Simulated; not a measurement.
## C_Mg (+1) in a 54-atom cell of MgO (Fm-3m)

How does the lattice of MgO (Fm-3m) respond to C_Mg at charge +1, and which states lie at the filling edge? The model is a cell of 54 host atoms with 1 Mg taken out and 1 C put in.

Calculated with an electronic-structure code; plane-wave PAW DFT, r2SCAN; relaxation and single points of a defect supercell at fixed charge in a uniform background.

### Step 1. The structure

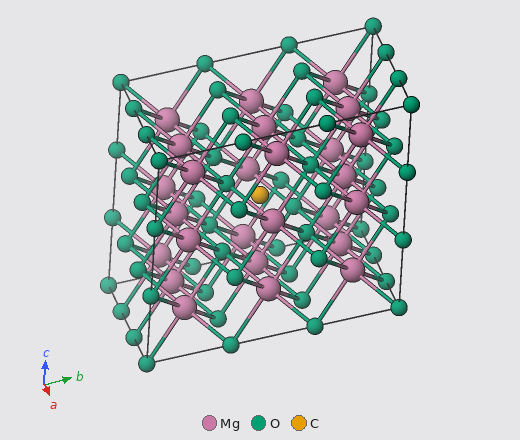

The starting structure, seen slightly off an axis (magnesium pink, oxygen teal, carbon orange). Bonds to atoms that aren't drawn are left out. Some periodic images of atoms are drawn too.

The cell holds 54 atoms: 26 Mg, 27 O and 1 C. Its edges and angles: a = 8.925 Å, b = 8.925 Å, c = 8.925 Å, α = 60.0°, β = 60.0°, γ = 60.0°. It derives from MgO (space group Fm-3m). Nearest the centre at fractional (0.667, 0.667, 0.333): C51 at 0.00 Å, O28 at 2.10 Å, O44 at 2.10 Å, O32 at 2.10 Å, O34 at 2.10 Å, O46 at 2.10 Å, O50 at 2.10 Å, Mg9 at 2.98 Å. The cell carries charge +1.

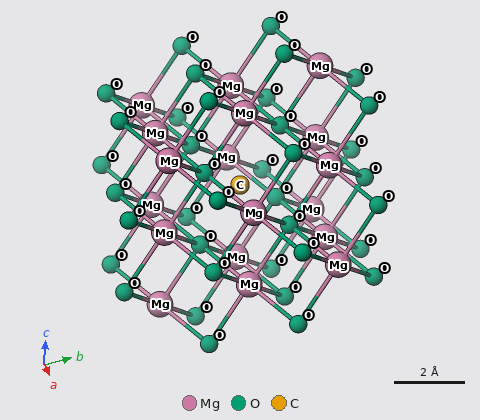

The atoms within 5 Å of the centre.

Coordinates:

```xyz
54
Lattice="0.0000 6.3112 6.3112 6.3112 0.0000 6.3112 6.3112 6.3112 0.0000" Properties=species:S:1:pos:R:3 pbc="T T T"
Mg    0.0000    0.0000    0.0000
O     2.1037    2.1037    2.1037
Mg    2.1037    2.1037    0.0000
O     4.2075    4.2075    2.1037
Mg    4.2075    4.2075    0.0000
O     6.3112    6.3112    2.1037
Mg    2.1037    0.0000    2.1037
O     4.2075    2.1037    4.2075
Mg    4.2075    2.1037    2.1037
O     6.3112    4.2075    4.2075
Mg    6.3112    4.2075    2.1037
O     8.4150    6.3112    4.2075
Mg    4.2075    0.0000    4.2075
O     6.3112    2.1037    6.3112
Mg    6.3112    2.1037    4.2075
O     8.4150    4.2075    6.3112
Mg    8.4150    4.2075    4.2075
O    10.5187    6.3112    6.3112
Mg    0.0000    2.1037    2.1037
O     2.1037    4.2075    4.2075
Mg    2.1037    4.2075    2.1037
O     4.2075    6.3112    4.2075
Mg    4.2075    6.3112    2.1037
O     6.3112    8.4150    4.2075
Mg    2.1037    2.1037    4.2075
O     4.2075    4.2075    6.3112
Mg    4.2075    4.2075    4.2075
O     6.3112    6.3112    6.3112
Mg    6.3112    6.3112    4.2075
O     8.4150    8.4150    6.3112
Mg    4.2075    2.1037    6.3112
O     6.3112    4.2075    8.4150
Mg    6.3112    4.2075    6.3112
O     8.4150    6.3112    8.4150
Mg    8.4150    6.3112    6.3112
O    10.5187    8.4150    8.4150
Mg    0.0000    4.2075    4.2075
O     2.1037    6.3112    6.3112
Mg    2.1037    6.3112    4.2075
O     4.2075    8.4150    6.3112
Mg    4.2075    8.4150    4.2075
O     6.3112   10.5187    6.3112
Mg    2.1037    4.2075    6.3112
O     4.2075    6.3112    8.4150
Mg    4.2075    6.3112    6.3112
O     6.3112    8.4150    8.4150
Mg    6.3112    8.4150    6.3112
O     8.4150   10.5187    8.4150
Mg    4.2075    4.2075    8.4150
O     6.3112    6.3112   10.5187
C     6.3112    6.3112    8.4150
O     8.4150    8.4150   10.5187
Mg    8.4150    8.4150    8.4150
O    10.5187   10.5187   10.5187
```

The host's dielectric constants go in as inputs: 3.24 for the electrons alone, 10.37 with the ions, from a response run on this crystal (DFPT, PBEsol) at that run's own cell.

The cell's shortest repeat is 8.9 Å.

The total moment is held at 1 μB.

### Step 2. Geometry, r2SCAN

Each atom starts 0.05 Å or so off its site in a random direction: a symmetric start keeps its symmetry, and would miss off-centre moves and Jahn–Teller distortions. Forces are taken at one point at (¼, ¼, ¼). The cell holds 1 electron fewer than the neutral one, with a uniform background that keeps it neutral on the whole. The electron count is odd, so at least one spin is unpaired; this run locks the moment at 1 μB.

File qp1_M1.relax/input.yaml:

```yaml
crystal:
  lattice:
    - [0.0, 2.10374764, 2.10374764]
    - [2.10374764, 0.0, 2.10374764]
    - [2.10374764, 2.10374764, 0.0]
  atoms:
    - { symbol: Mg, position: [0.0, 0.0, 0.0] }
    - { symbol: O, position: [0.5, 0.5, 0.5] }
  supercell: [3, 3, 3]
  defects: [{ substitution: { at: 50, symbol: C } }]
total_charge: 1
basis:
  ecutwfc: 500
  xc_grid: 2
hamiltonian:
  xc: r2scan
  pseudopotentials: { kind: paw, paw: { folder: soft_1 } }
kpoints:
  mp_grid: { grid: [1, 1, 1], shift: [0.25, 0.25, 0.25] }
magnetization:
  spin_polarized: true
  initial_magnetization: 1
  spin_locking: { lock_magnetization: hard }
scf:
  occupations: { method: fixed }
  max_iter: 80
output:
  forces: true
  charged_corrections: { epsilon: 3.24, static_epsilon: 10.37 }
relax:
  f_tol: 0.02
  max_steps: 80
  random_displacement: { amplitude: 0.05, seed: 2440 }
checkpoint:
  write: "../qp1_M1.relax.run"
  compress: false
  write_wavefunctions: true
  write_every: 100000
```

Command:

```console
$ dft run input.yaml --threads 4 --pin off --max-ram 7536MiB --backend cpu --events-out ev --progress --plain --runs-dir out
```

Numbers of over 12 decimals in the logs are rounded to 6 here.

The program printed:

```text
[... repeated set-up lines and file paths are left out, and long positions are rounded to six places ...]
Warning: This run holds its total moment fixed (magnetization.spin_locking.lock_magnetization: hard) and mixes its density by anderson or broyden (scf.mixing.algorithm, typed or taken by auto). [...]
Engine: dft, aarch64-unknown-linux-gnu
Pseudopotentials: kind: paw
Pseudopotential: Mg, paw, valence charge 10, recommended cutoff 500 eV (meta_gga), soft_1/Mg.paw
Pseudopotential: O, paw, valence charge 6, recommended cutoff 500 eV (meta_gga), soft_1/O.paw
Pseudopotential: C, paw, valence charge 4, recommended cutoff 500 eV (meta_gga), soft_1/C.paw
Functional definition: r2SCAN
  parameter k0 = 0.174
  parameter k1 = 0.065
  parameter a1 = 4.9479
  exchange = r2scan_x(k0 = k0, k1 = k1, a1 = a1)
  correlation = r2scan_c
Crystal: 54 atoms, lattice volume = 502.776 Å³
Basis set: ecut = 500 eV, 12675 PW (Γ), exchange–correlation on 144×144×144 points (8 copies of the dense FFT grid, shifted against one another)
Bands: 267, of which v1, the nominal top of the filled ones, is band 213 counted from 1 (212 counted from 0)
Symmetry: 1 space group operations
k-points: 1
Non-local potential: Mg, projectors of the file, l = 0: 3, l = 1: 2, l = 2: 1
Non-local potential: O, projectors of the file, l = 0: 2, l = 1: 2, l = 2: 1
Non-local potential: C, projectors of the file, l = 0: 2, l = 1: 2, l = 2: 1
PAW form: soft (Blöchl's): semilocal exchange-correlation on the pseudo side does not see the compensation charge
PAW frozen core: Mg, regenerated for the run's functional (the file was generated under x = pbe(κ = 0.804, μ = 0.219515), c = pbe(β = 0.066725))
PAW frozen core: O, regenerated for the run's functional (the file was generated under x = pbe(κ = 0.804, μ = 0.219515), c = pbe(β = 0.066725))
PAW frozen core: C, regenerated for the run's functional (the file was generated under x = pbe(κ = 0.804, μ = 0.219515), c = pbe(β = 0.066725))
PAW one-centre angular grid: Mg, 302 points (default); XC on 224 Gauss nodes
PAW one-centre angular grid: O, 302 points (default); XC on 160 Gauss nodes
PAW one-centre angular grid: C, 302 points (default); XC on 219 of its mesh's 2255 points in the sphere
Initial density: superposition of atomic densities (chi_scale 0.1, normalization cell, long waves kept (reshape's long-wave potential 0.27 eV rms))
Starting moments: Σ|m| = 1 μB on 54 of 54 sites
Initial wavefunctions: pseudopotential atomic-orbital guess
Functional: x = r2scan, c = r2scan; τ floored in thin density (d = 2e-4 eV/Å³)
SCF iter   1: F=—  HF=-65770.344944 eV  |F-HF|=—  |Δ(HF+E_count)|=         —  Δρ=4.93e-2 (↑4.25e-2 ↓4.93e-2)  dr2=4.04e1  dr2_τ=5.87e-1  dr2_m=1.60e-1  M=1.000 μB ∫|m|=1.048 μB  β_m=1.20  ethr=3.10e-3  ⟨swp⟩=4.0  Hψ=1535  notcnv=0  defer=98
preconditioner: auto → Resta (q_TF=auto, 2.653 Å⁻¹)  ε∞=3.1  [insulator: Δε(μ)=2.065 eV  Ē_g=16.836 eV  n_scr=168 (ndim 8)  ℏωp=24.4 eV  f_vac=0.000  ε∞_Penn≈3.1]
spin=Collinear: Resta preconditioning applied to the charge; magnetization (m = ρ↑ − ρ↓) channel mixes plain (no charge-response kernel on spin).
SCF iter   2: F=—  HF=-65771.549816 eV  |F-HF|=—  |Δ(HF+E_count)|=    1.20e0  Δρ=3.13e-2 (↑3.13e-2 ↓3.04e-2)  dr2=1.64e1  dr2_τ=9.43e-2  dr2_m=3.19e-3  M=1.000 μB ∫|m|=1.109 μB  β_m=1.20  ethr=3.10e-3  ⟨swp⟩=3.5  Hψ=1005  notcnv=0  defer=103  κ⁻¹=1.0e0(r=1)
SCF iter   3: F=—  HF=-65773.505394 eV  |F-HF|=—  |Δ(HF+E_count)|=    1.96e0  Δρ=1.43e-2 (↑1.29e-2 ↓1.43e-2)  dr2=2.61e0  dr2_τ=3.67e-2  dr2_m=7.79e-3  M=1.000 μB ∫|m|=1.103 μB  β_m=1.20  ethr=3.10e-3  ⟨swp⟩=3.0  Hψ=909  notcnv=0  defer=102  κ⁻¹=4.0e-2(r=2)
SCF iter   4: F=—  HF=-65774.044140 eV  |F-HF|=—  |Δ(HF+E_count)|=   5.39e-1  Δρ=9.07e-3 (↑9.07e-3 ↓8.90e-3)  dr2=1.09e0  dr2_τ=1.88e-2  dr2_m=9.63e-4  M=1.000 μB ∫|m|=1.102 μB  β_m=1.20  ethr=6.15e-4  ⟨swp⟩=2.5  Hψ=659  notcnv=0  defer=103  κ⁻¹=2.8e-2(r=3)
SCF iter   5: F=—  HF=-65774.707369 eV  |F-HF|=—  |Δ(HF+E_count)|=   6.63e-1  Δρ=3.07e-3 (↑3.05e-3 ↓3.07e-3)  dr2=1.25e-1  dr2_τ=2.09e-3  dr2_m=6.32e-4  M=1.000 μB ∫|m|=1.114 μB  β_m=1.20  ethr=2.57e-4  ⟨swp⟩=3.0  Hψ=905  notcnv=0  defer=104  κ⁻¹=3.0e-3(r=4)
SCF iter   6: F=—  HF=-65774.758776 eV  |F-HF|=—  |Δ(HF+E_count)|=   5.14e-2  Δρ=1.58e-3 (↑1.32e-3 ↓1.58e-3)  dr2=3.09e-2  dr2_τ=3.93e-4  dr2_m=1.06e-3  M=1.000 μB ∫|m|=1.121 μB  β_m=1.20  ethr=2.94e-5  ⟨swp⟩=3.0  Hψ=724  notcnv=0  defer=105  κ⁻¹=8.7e-4(r=5)
SCF iter   7: F=—  HF=-65774.764701 eV  |F-HF|=—  |Δ(HF+E_count)|=   5.93e-3  Δρ=8.81e-4 (↑8.81e-4 ↓8.68e-4)  dr2=6.71e-3  dr2_τ=1.03e-4  dr2_m=3.00e-5  M=1.000 μB ∫|m|=1.121 μB  β_m=1.20  ethr=7.27e-6  ⟨swp⟩=2.5  Hψ=602  notcnv=0  defer=105  κ⁻¹=1.5e-4(r=6)
SCF iter   8: F=—  HF=-65774.769969 eV  |F-HF|=—  |Δ(HF+E_count)|=   5.27e-3  Δρ=3.78e-4 (↑3.57e-4 ↓3.78e-4)  dr2=1.20e-3  dr2_τ=2.48e-5  dr2_m=1.78e-5  M=1.000 μB ∫|m|=1.121 μB  β_m=1.20  ethr=1.58e-6  ⟨swp⟩=2.5  Hψ=745  notcnv=0  defer=105  κ⁻¹=5.1e-5(r=7)
SCF iter   9: F=—  HF=-65774.771612 eV  |F-HF|=—  |Δ(HF+E_count)|=   1.64e-3  Δρ=1.26e-4 (↑1.19e-4 ↓1.26e-4)  dr2=1.31e-4  dr2_τ=4.42e-6  dr2_m=2.86e-6  M=1.000 μB ∫|m|=1.121 μB  β_m=1.20  ethr=2.83e-7  ⟨swp⟩=2.5  Hψ=820  notcnv=0  defer=105  κ⁻¹=5.8e-6(r=8)
SCF iter  10: F=—  HF=-65774.771789 eV  |F-HF|=—  |Δ(HF+E_count)|=   1.77e-4  Δρ=6.51e-5 (↑6.51e-5 ↓6.11e-5)  dr2=3.59e-5  dr2_τ=1.16e-6  dr2_m=4.59e-7  M=1.000 μB ∫|m|=1.122 μB  β_m=1.20  ethr=3.09e-8  ⟨swp⟩=2.0  Hψ=854  notcnv=0  defer=105  κ⁻¹=1.5e-6(r=8)
SCF iter  11: F=—  HF=-65774.771831 eV  |F-HF|=—  |Δ(HF+E_count)|=   4.22e-5  Δρ=3.31e-5 (↑2.94e-5 ↓3.31e-5)  dr2=7.14e-6  dr2_τ=2.77e-7  dr2_m=1.29e-7  M=1.000 μB ∫|m|=1.122 μB  β_m=1.20  ethr=2.35e-9  ⟨swp⟩=3.0  Hψ=1392  notcnv=0  κ⁻¹=4.5e-6(r=8)
SCF iter  12: F=-65774.771843 eV  HF=-65774.771842 eV  |F-HF|=1.37e-6  |Δ(HF+E_count)|=   1.06e-5  Δρ=1.19e-5 (↑1.19e-5 ↓1.12e-5)  dr2=9.12e-7  dr2_τ=3.86e-8  dr2_m=2.88e-8  M=1.000 μB ∫|m|=1.122 μB  ethr=1.68e-9  ⟨swp⟩=3.0  Hψ=1387  notcnv=0
SCF 1 converged in 12 iterations: F = -65774.771843 eV  dr2 = 9.12e-7
  greatest PAW one-centre occupation: 1.000 electrons in one spin orbital (limit 2), on the Mg atom at site 34 (counted from 0), in its partial waves of l = 0
relax step   1: F+E_penalty+E_count = -65774.77184288 eV  Δ(F+E_penalty+E_count) = +0.000e0 eV  max|allowed force component| = 1.573e0 eV/Å  Δτ_max = 0.0000 Å  (12 SCF iters, dr2 threshold 1.00e-5 eV, accepted)
[... the SCF cycles and remarks between the steps are left out from here to the last step ...]
[...]
relax step   8: F+E_penalty+E_count = -65779.96308005 eV  Δ(F+E_penalty+E_count) = -9.335e-3 eV  max|allowed force component| = 3.812e-2 eV/Å  Δτ_max = 0.0110 Å  (7 SCF iters, dr2 threshold 1.68e-6 eV, accepted)
SCF iter   1: F=—  HF=-65779.962952 eV  |F-HF|=—  |Δ(HF+E_count)|=         —  Δρ=1.43e-4 (↑1.33e-4 ↓1.43e-4)  dr2=2.31e-4  dr2_τ=2.19e-4  dr2_m=9.99e-7  M=1.000 μB ∫|m|=1.088 μB  β_m=1.20  ethr=5.84e-7  ⟨swp⟩=4.5  Hψ=1096  notcnv=0  defer=105
SCF iter   2: F=—  HF=-65779.962966 eV  |F-HF|=—  |Δ(HF+E_count)|=   1.38e-5  Δρ=1.01e-4 (↑1.01e-4 ↓9.89e-5)  dr2=1.17e-4  dr2_τ=2.04e-6  dr2_m=4.01e-8  M=1.000 μB ∫|m|=1.088 μB  β_m=1.20  ethr=5.43e-8  ⟨swp⟩=2.0  Hψ=713  notcnv=0  defer=105  κ⁻¹=1.0e0(r=1)
SCF iter   3: F=—  HF=-65779.962989 eV  |F-HF|=—  |Δ(HF+E_count)|=   2.32e-5  Δρ=4.59e-5 (↑4.38e-5 ↓4.59e-5)  dr2=2.41e-5  dr2_τ=4.38e-7  dr2_m=4.30e-8  M=1.000 μB ∫|m|=1.088 μB  β_m=1.20  ethr=2.76e-8  ⟨swp⟩=2.0  Hψ=852  notcnv=0  defer=100  κ⁻¹=1.4e-1(r=2)
SCF iter   4: F=—  HF=-65779.963570 eV  |F-HF|=—  |Δ(HF+E_count)|=   5.80e-4  Δρ=1.06e-5 (↑9.72e-6 ↓1.06e-5)  dr2=1.08e-6  dr2_τ=1.31e-8  dr2_m=1.06e-8  M=1.000 μB ∫|m|=1.088 μB  β_m=1.20  ethr=5.68e-9  ⟨swp⟩=2.0  Hψ=859  notcnv=0  defer=100  κ⁻¹=3.0e-3(r=3)
SCF iter   5: F=—  HF=-65779.963570 eV  |F-HF|=—  |Δ(HF+E_count)|=   6.63e-7  Δρ=6.22e-6 (↑6.22e-6 ↓4.97e-6)  dr2=2.89e-7  dr2_τ=3.65e-9  dr2_m=5.66e-9  M=1.000 μB ∫|m|=1.088 μB  β_m=1.20  ethr=2.55e-10  ⟨swp⟩=2.0  Hψ=828  notcnv=0  defer=100  κ⁻¹=7.6e-4(r=4)
SCF iter   6: F=-65779.963571 eV  HF=-65779.963571 eV  |F-HF|=4.49e-8  |Δ(HF+E_count)|=   1.83e-7  Δρ=3.36e-6 (↑2.82e-6 ↓3.36e-6)  dr2=9.16e-8  dr2_τ=1.40e-9  dr2_m=9.77e-10  M=1.000 μB ∫|m|=1.088 μB  ethr=2.35e-11  ⟨swp⟩=3.0  Hψ=1392  notcnv=0
SCF 9 converged in 6 iterations: F = -65779.963571 eV  dr2 = 9.16e-8
relax step   9: F+E_penalty+E_count = -65779.96357055 eV  Δ(F+E_penalty+E_count) = -4.905e-4 eV  max|allowed force component| = 5.066e-3 eV/Å  Δτ_max = 0.0023 Å  (6 SCF iters, accepted)
NSCF: frozen V_eff on 1 k-points
the band table was solved once a step of the walk had ended and its energy, with any forces and stress, was formed, with the checks that follow a solve (2305 applications of the Hamiltonian). They found nothing against the state; [...]
iter 1 solved again at ethr=2.16e-11 eV; its pass at ethr=3.10e-3 eV (dr2=9.17e-8 eV) is discarded
SCF iter   1: F=—  HF=-65779.963571 eV  |F-HF|=—  |Δ(HF+E_count)|=         —  Δρ=3.36e-6 (↑2.82e-6 ↓3.36e-6)  dr2=9.18e-8  dr2_τ=1.40e-9  dr2_m=9.75e-10  M=1.000 μB ∫|m|=1.088 μB  β_m=1.20  ethr=2.16e-11  ⟨swp⟩=1.0  Hψ=1490  notcnv=0
SCF iter   2: F=-65779.963571 eV  HF=-65779.963571 eV  |F-HF|=2.75e-8  |Δ(HF+E_count)|=   2.55e-8  Δρ=2.34e-6 (↑2.34e-6 ↓2.22e-6)  dr2=5.07e-8  dr2_τ=7.72e-10  dr2_m=4.98e-11  M=1.000 μB ∫|m|=1.088 μB  ethr=2.16e-11  ⟨swp⟩=3.0  Hψ=972  notcnv=0
SCF 10 converged in 2 iterations: F = -65779.963571 eV  dr2 = 5.07e-8
NSCF: frozen V_eff on 1 k-points
the band table was solved once a step of the walk had ended and its energy, with any forces and stress, was formed, with the checks that follow a solve (1587 applications of the Hamiltonian). They found nothing against the state; [...]
SCF converged after 2 iterations
Stability not checked: this state was not tested for a lower state beside it, because the mixer in use, unlike msr1, does not test its closes by its own steps (another_mixer; see scf.mixing.algorithm and scf.lower_state_search)
Magnetization: 1.0000 μB (213.0000 up, 212.0000 down)
Absolute magnetization: 1.0896 μB (∫|ρ↑−ρ↓|, with the PAW one-centre terms)
Spin contamination: 0.0038 ħ² per cell (⟨S²⟩ above its minimum at these occupations)
Per-site moments (μB) at R_I (Å): [(0.000588227, 0.834443), (9.380566495129773e-5, 0.849090), (1.861881100125021e-5, 0.859803), [... 51 left out ...]
Free energy (F): -65779.963571 eV
Harris-Foulkes:  -65779.963571 eV  (|F-HF|=2.75e-8)
Internal energy: -65779.963571 eV  (E = F + TS)
E sigma→0 (E₀):  -65779.963571 eV
Fermi energy:    9.574498 (↑ 9.574498, ↓ 7.808323) eV
--- Per-component energies (eV) ---
  E_band       = -8200.207038
  E_kinetic    = 6605.554350
  E_local      = -45103.898407  (includes V_loc(G=0)·N_el)
  E_nonlocal   = 6487.794516
  E_hartree    = 15073.534349
  E_xc         = -2672.962360
  E_vxc        = -3848.242853  (∫ρ·V_xc dr)
  E_paw        = -12465.835082  (= ΣΔE_a)
  E_vpaw       = -2734.301035  (= ΣTr[D̂ρ^β])
  E_aug_tail   = 0.007131  (compensation charges beyond the density's cutoff)
  E_vtau       = 245.812550  (kinetic-family band-sum trace: ∫τ·v_τ [+ j·A + Jᵃ·Aᵃ] dr)
  E_ewald      = -33702.589473
  E_core_change = -1.568594  (= ΣΔE_core)
  E_smearing   = -0.000000  (= −TS)
  E_closure    = 0.000000  (closes the sum)
  E_deformation_potential = 18.098575  (in the stress; not in F)
  Σ components = -65779.963571   (vs F -65779.963571, Δ=0.00e0)
--- Forces (eV/Å), atoms counted from 1 ---
  atom   1  Mg    -0.00002727     0.00008311    -0.00513229
  atom   2  O     -0.00023033     0.00013722    -0.00025801
  [... 25 atoms left out ...]
  atom  28  O     -0.00025219    -0.00005867     0.00003538
  [... 3 atoms left out ...]
  atom  32  O     -0.00088572     0.00046836    -0.00045000
  [... 1 atom left out ...]
  atom  34  O     -0.00121455    -0.00021040    -0.00026250
  atom  35  Mg     0.00152372     0.00032157     0.00035472
  [... 8 atoms left out ...]
  atom  44  O     -0.00014552    -0.00026453    -0.00051764
  [... 1 atom left out ...]
  atom  46  O      0.00035499    -0.00123635     0.00020180
  atom  47  Mg    -0.00017048     0.00224619     0.00016908
  [... 2 atoms left out ...]
  atom  50  O     -0.00106292    -0.00030008     0.00038393
  atom  51  C      0.00101794     0.00111682     0.00056405
  [... 1 atom left out ...]
  atom  53  Mg     0.00030694     0.00104480    -0.00099423
  [... 1 atom left out ...]
  max |Σ_I F_I| component: 1.34e-2 eV/Å
--- Charged-cell corrections in eV (Makov–Payne, q = +1.000 e, ε = 10.370) ---
  F (periodic)     = -65779.963571  (uncorrected; the corrections below are reported, never added to it)
  E_corr1          = +0.252188  (monopole, q²α_M/2εL)
  F Makov-Payne    = -65779.711383  (F + E_corr1; no measured alignment; for a localised charge, not one spread in a band: unchecked)
  no potential alignment in this run, which stands beside a crystal: run the host's input off dft write-host-input, and read the two finished runs by dft place-levels (neither reads a slab, a wire or a sheet, whose cell leaves a vacuum)
--- Band table (eV) ---
  k-point 0 ↑: bands = ["-67.7545", "-67.7512", "-67.7507", "-67.5004", [... 259 left out ...] "20.9956", "21.0710", "21.2667", "21.2667"]
  k-point 0 ↓: bands = ["-67.7540", "-67.7507", "-67.7503", "-67.4997", [... 259 left out ...] "21.0409", "21.0873", "21.2941", "21.2941"]
--- Relaxed structure (9 steps of the walk, 9 accepted, 0 SCFs on fresh bases) ---
  F+E_penalty+E_count = -65779.96357055 eV   max|allowed force component| = 5.066e-3 eV/Å
  atoms:
    - { symbol: Mg, position: [0.007240, 0.005654, -0.006857] }
    - { symbol: O, position: [0.166972, 0.165362, 0.164947] }
    [... 25 atoms left out ...]
    - { symbol: O, position: [0.488228, 0.486637, 0.510905] }
    [... 3 atoms left out ...]
    - { symbol: O, position: [0.488219, 0.843522, 0.154026] }
    [... 1 atom left out ...]
    - { symbol: O, position: [0.545259, 0.804468, 0.471885] }
    - { symbol: Mg, position: [0.335934, 0.654577, 0.664753] }
    [... 8 atoms left out ...]
    - { symbol: O, position: [0.845116, 0.486632, 0.154030] }
    [... 1 atom left out ...]
    - { symbol: O, position: [0.806075, 0.543652, 0.471884] }
    - { symbol: Mg, position: [0.656186, 0.334332, 0.664751] }
    [... 2 atoms left out ...]
    - { symbol: O, position: [0.806057, 0.804466, 0.211081] }
    - { symbol: C, position: [0.700235, 0.698632, 0.366051] }
    [... 1 atom left out ...]
    - { symbol: Mg, position: [0.667727, 0.666157, 0.680970] }
    [... 1 atom left out ...]
```

Wall time 4.1 min (4 threads of Arm Neoverse V1, shared host); peak memory 2.4 GiB.

(Part 1 of 2 ends here.)

[Logs are printed without paths, hosts, clocks, repeated set-up lines and the standing remarks that a program may print on its own settings, such as how far it seeks lower states.]

[Hosts, paths, dates, database ids (printed as entryN), source tags and the programs' standing remarks are cut or masked in the printed files.]

[A defect's name tells the site on which it was built; relaxed atoms can leave that site.]

[For some hosts the program warned that the k-mesh of the response run may be too coarse for force constants and the static dielectric constant; such warnings are not shown here.]
